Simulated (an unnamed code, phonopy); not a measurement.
# AlAs (F-43m): phonons against volume, part 4 of 4

Which modes of AlAs drive its thermal expansion?

Experimental results on record:
- heat capacity C_P per formula unit 45.8 J/mol/K and bulk modulus 77 GPa near room temperature (given in “High-Throughput Prediction of Finite-Temperature Properties using the Quasi-Harmonic Approximation”, 2016, arXiv:1603.06924)

unnamed code; DFT LDA, scalar-relativistic, plane waves, PAW.

So far. Step 13 (Phonons, V/V0 0.97): No mode is imaginary beyond numerical noise at the solved wavevectors. The highest zone-centre mode (no LO–TO term) moved by +3.6 % for a volume change of -3.0 %. Step 14 (Single point at a scaled cell, V/V0 1.05): The run ends at a pressure of -3.32 GPa.

## 15. Phonons, V/V0 1.05

The same q-mesh and k-mesh are kept at every volume, so that much of their error can cancel in the differences.

Contents of input.yaml:

```yaml
crystal:
  lattice:
    - [0.0, 2.8606927757, 2.8606927757]
    - [2.8606927757, 0.0, 2.8606927757]
    - [2.8606927757, 2.8606927757, 0.0]
  atoms:
    - { symbol: Al, position: [0.0, 0.0, 0.0] }
    - { symbol: As, position: [0.25, 0.25, 0.25] }
kpoints:
  mp_grid: { grid: [8, 8, 8] }
hamiltonian:
  xc: lda
scf:
  occupations: { method: fixed }
output:
  eigenvalues: true
phonons:
  method: dfpt
  dielectric: true
  rigid_motions: translations
  qmesh: [4, 4, 4]
  temperatures: { t_max: 1000, t_step: 50 }
  qpath:
    path:
      - [[0.0, 0.0, 0.0], [-0.5, -0.5, 0.0], [-0.375, -0.375, 0.25]]
      - [[-0.375, 0.0, 0.375], [0.0, 0.0, 0.0], [0.0, 0.0, 0.5], [-0.5, -0.25, 0.25], [-0.5, -0.5, 0.0]]
    npoints: 10
```

Launch:

```bash
> dft run input.yaml --threads 4 --pin off --max-ram 16384MiB --backend cpu --events-out ev --progress --plain --runs-dir out
```

Numbers of over 12 decimals in the logs are rounded to 6 here.

Log:

```text
[...]
Crystal: 2 atoms, lattice volume = 46.821 Å³
Basis set: ecut = 420 eV, 941 PW (Γ), exchange–correlation on 60×60×60 points (8 copies of the dense FFT grid, shifted against one another)
Bands: 13, of which v1, the nominal top of the filled ones, is band 9 counted from 1 (8 counted from 0)
Symmetry: 24 space group operations
k-points: 95 of 512 (irreducible under 4 space group operations, time reversal used)
[...]
optical modes at Γ + LO–TO along q̂ = [0.0000, 1.0000, 0.0000]:
      ω (cm⁻¹)  modes    IR ((D/Å)²/amu)
        338.60      2            11.1055
        374.87      1             5.5528
  optical modes at Γ + LO–TO along q̂ = [0.0000, 0.0000, 1.0000]:
      ω (cm⁻¹)  modes    IR ((D/Å)²/amu)
        338.60      2            11.1055
        374.87      1             5.5528
--- Phonons (arbitrary-q DFPT): 8 irreducible q on the 4×4×4 mesh ---
[...]
interpolated dispersion: 63 rows × 6 modes
[...]
[key lines of the parts left out:]
SCF converged after 8 iterations
Free energy (F): -5287.465828 eV
Fermi energy:    5.778369 eV
```

It took 84 s on 4 threads of Arm Neoverse V1, shared host; peak memory 1 GiB.

LO-TO term included. Phonon branches along the path, in cm⁻¹:

```
    point  branch 1  branch 2  branch 3  branch 4  branch 5  branch 6
        Γ         0         0         0       339       339       375
        X       102       102       202       305       305       371
        U       102       133       188       303       308       343
jump to K       102       133       188       303       308       343
        Γ         0         0         0       339       339       375
        L        76        76       200       325       325       348
        W       126       133       183       310       316       318
        X       102       102       202       305       305       371
```

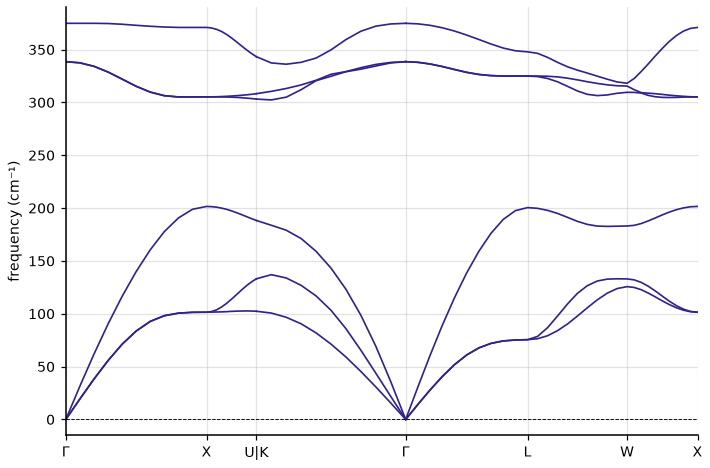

Phonon branches along the path.

No mode is imaginary beyond numerical noise at the solved wavevectors. The highest zone-centre mode (no LO–TO term) moved by -5.5 % for a volume change of +5.0 %.

## 16. Mode Grüneisen parameters

This step: DFT LDA, scalar-relativistic, plane waves, PAW (phonopy 4.10.0).

This step gave:

* share of modes with a negative Grüneisen parameter: 0.331

Mean Grüneisen, by row:

```
T (K)  heat-capacity-weighted mean  root mean square
   50                       -0.486             0.883
  100                        0.022             0.999
  200                        0.429             1.111
  300                        0.526             1.137
  500                        0.578              1.15
  800                        0.596             1.155
```

The mean mode Grueneisen parameter by wavenumber:

```
wavenumber (cm⁻¹)  mean mode Grueneisen parameter
                7                               -
               46                          -0.284
               86                          -0.794
              138                           0.321
              178                           0.996
              217                            1.12
              257                               -
              309                               -
              349                            1.35
              388                            1.02
```

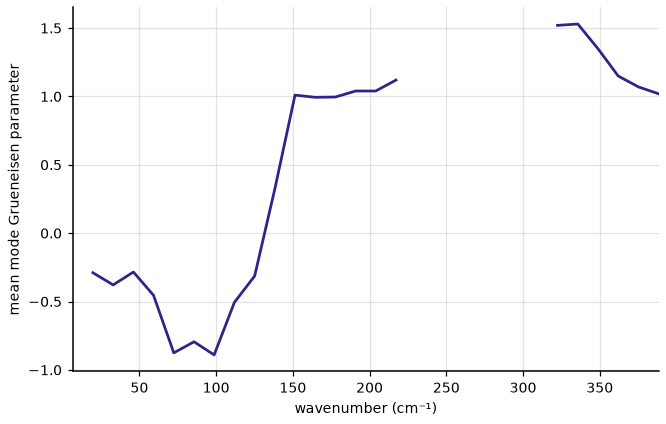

Mean mode Grueneisen parameter against wavenumber.

Volume series, by row:

```
 V/V0  V (Å³/atom)  pressure (GPa)  E - E0 (meV/atom)  gap (eV)  zero-point energy (meV/atom)  lowest on the path (cm⁻¹)  highest at Gamma without the LO-TO term (cm⁻¹)
 0.97        21.63           2.456              4.987     1.271                         45.34                          0                                           371.3
0.985        21.96           1.179              1.214     1.298                         44.65                          0                                           364.8
    1         22.3               0                  0     1.323                         43.97                          0                                           358.5
1.015        22.63           -1.09              1.149     1.348                          43.3                          0                                           352.3
 1.03        22.96          -2.097              4.494     1.371                         42.63                          0                                           346.3
 1.05        23.41          -3.322              12.07     1.401                         41.76                          0                                           338.6
```

The optical frequency at Gamma without the LO-TO term, mode 4 by V/V0:

```
  V/V0  optical frequency at Gamma without the LO-TO term, mode 4 (cm⁻¹)
0.9700                                                               371
0.9850                                                               365
1.0000                                                               358
1.0150                                                               352
1.0300                                                               346
1.0500                                                               339
```

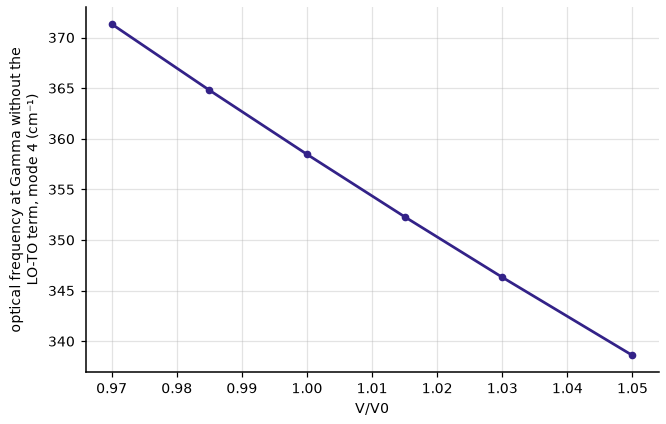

Optical frequency at Gamma without the LO-TO term, mode 4 against V/V0.

Grüneisen at points, by row:

```
point  branch  frequency (cm⁻¹)  mode Grüneisen parameter
    Γ       4             358.5                      1.16
    Γ       6             394.6                      1.04
    X       1              94.5                     -1.79
    X       3               213                      1.12
    X       4             331.8                      1.66
    X       6             388.9                      0.96
    U       1                97                     -1.35
    U       2             130.4                     -0.54
    U       3             199.8                       1.2
    U       4             328.1                      1.56
    U       5             333.9                       1.6
    U       6             363.1                      1.16
    K       1                97                     -1.35
    K       2             130.4                     -0.54
    K       3             199.8                       1.2
    K       4             328.1                      1.56
    K       5             333.9                       1.6
    K       6             363.1                      1.16
    L       1              70.5                     -1.66
    L       3             209.3                      0.83
    L       4               348                      1.38
    L       6               368                      1.16
    W       1             122.5                     -0.65
    W       2             130.6                     -0.48
    W       3             194.5                      1.23
    W       4             335.8                      1.62
    W       5             336.3                      1.12
    W       6             341.7                       1.6
```

## 17. Free-energy fit

This step gave:

```yaml
volume_expansion_coefficient_at_300_k: 12.22 1e-6/K
isothermal_bulk_modulus_at_300_k: 72.72 GPa
c_p_at_300_k: 22.08 J/mol-atom/K
grueneisen_parameter_at_300_k: 0.545
```

Energy (each curve on its own zero) against volume; values in meV/atom:

```
volume (Å³/atom)  static  F at 0 K  F at 300 K  F at 900 K
          21.627    4.99      6.72        7.23        10.5
          21.961    1.21      2.26        2.63        4.74
          22.296       0      0.36        0.55        1.41
          22.630    1.15      0.84        0.79        0.32
          22.965    4.49      3.52        3.21        1.32
          23.411    12.1      10.2         9.5        5.64
```

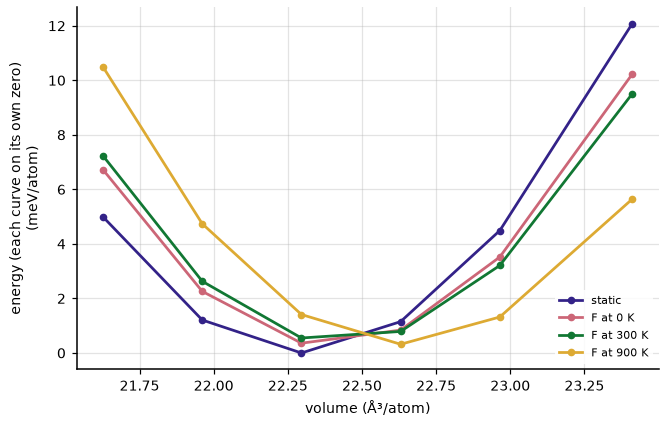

Energy (each curve on its own zero) against volume.

Phonopy-qha, vinet fit of F(V) at each temperature; no electronic free energy. Qha vinet, by row:

```
T (K)  fitted volume (Å³/atom)  alpha_V (1e-6/K)  B_T (GPa)  C_P (J/mol-atom/K)  Grueneisen
  100                    22.39              0.61      74.25               11.65     0.05195
  150                    22.39              5.24      73.93               16.31      0.3204
  200                     22.4              8.62      73.55               19.22      0.4453
  250                    22.41             10.79      73.14               20.98      0.5086
  300                    22.43             12.22      72.72               22.08      0.5449
  350                    22.44             13.21      72.29               22.81      0.5677
  400                    22.45             13.94      71.86                23.3      0.5834
  450                    22.47              14.5      71.42               23.66      0.5948
  500                    22.49             14.95      70.99               23.93      0.6036
  550                     22.5             15.33      70.55               24.14      0.6107
  600                    22.52             15.66      70.12                24.3      0.6167
  650                    22.54             15.95      69.68               24.43      0.6218
  700                    22.56             16.22      69.25               24.54      0.6264
  750                    22.58             16.47      68.81               24.63      0.6305
  800                    22.59              16.7      68.38               24.71      0.6344
  850                    22.61             16.92      67.95               24.77      0.6379
```

The volume expansion coefficient, phonopy-qha, Vinet by temperature:

```
temperature (K)  volume expansion coefficient, phonopy-qha, Vinet (1e-6/K)
            100                                                       0.61
            200                                                       8.62
            300                                                       12.2
            400                                                       13.9
            500                                                       14.9
            600                                                       15.7
            700                                                       16.2
            800                                                       16.7
```

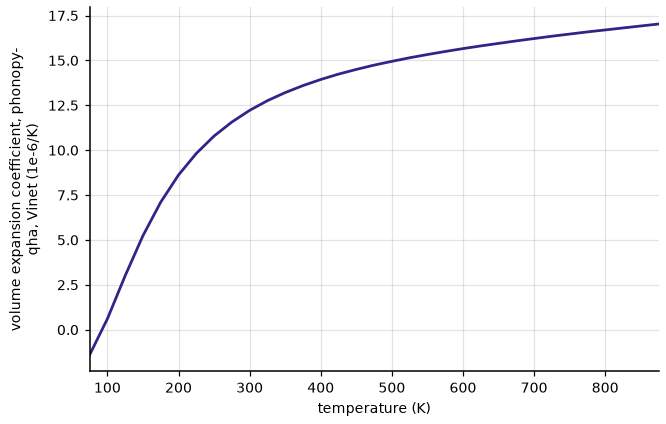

Volume expansion coefficient, phonopy-qha, Vinet, plotted against temperature.

The fit gives a volume expansion of 12.2 × 10⁻⁶/K at 300 K.

## 18. Summary of results

```json
{
  "volume expansion coefficient at 300 K": "12.22 1e-6/K",
  "isothermal bulk modulus at 300 K": "72.72 GPa",
  "C_P at 300 K": "22.08 J/mol-atom/K",
  "Grüneisen parameter at 300 K": "0.545",
  "mean mode Grüneisen parameter at 300 K": "0.526"
}
```

**Reading.** Near room temperature AlAs expands by 12.2 × 10⁻⁶/K in volume by LDA, with C_P = 22.1 J/(mol K) per mole of atoms and B_T = 72.7 GPa. C_P at room temperature is 89 % of the classical 3R an atom, so the stiffest modes are still partly frozen out. A measured bulk modulus near room temperature is 77 GPa (arXiv:1603.06924); the calculated 72.7 GPa differs by -6 %. The table does not say whether its value is isothermal or adiabatic. A measured heat capacity per formula unit near room temperature is 45.8 J/mol/K (arXiv:1603.06924); the calculated 44.2 J/mol/K differs by -4 %. The heat-capacity-weighted Grüneisen parameter goes from -0.486 at 50 K to 0.596 at 800 K; 33 % of the modes stiffen on expansion. Weighting γ by the density of states and each mode's heat capacity at 300 K, the lowest third of the frequency range (cuts at 130 and 260 cm⁻¹) pulls the cell inward, while the rest pushes it outward. Among the labelled points γ is largest for branch 4 at X (332 cm⁻¹, 1.7) and most negative for branch 1 at X (94.5 cm⁻¹, -1.8). The log warns that the k-mesh is coarse for the response calculation and asks for a check on a denser one. The interpolation has no quadrupole term, so branches near the zone centre are less sure, since this crystal has sites that are not centres of inversion. The PAW files were made for PBE and are used here under another functional, for which the program regenerates the frozen cores.

[Logs are printed without paths, hosts, clocks, repeated set-up lines and the standing remarks that a program may print on its own settings, such as how far it seeks lower states.]

[Hosts, paths, dates, database ids (printed as entryN), source tags and the programs' standing remarks are cut or masked in the printed files.]

[A step with changed settings may run another functional than the one named; its input shows which.]

[Of the runs on displaced cells, only some may be shown.]
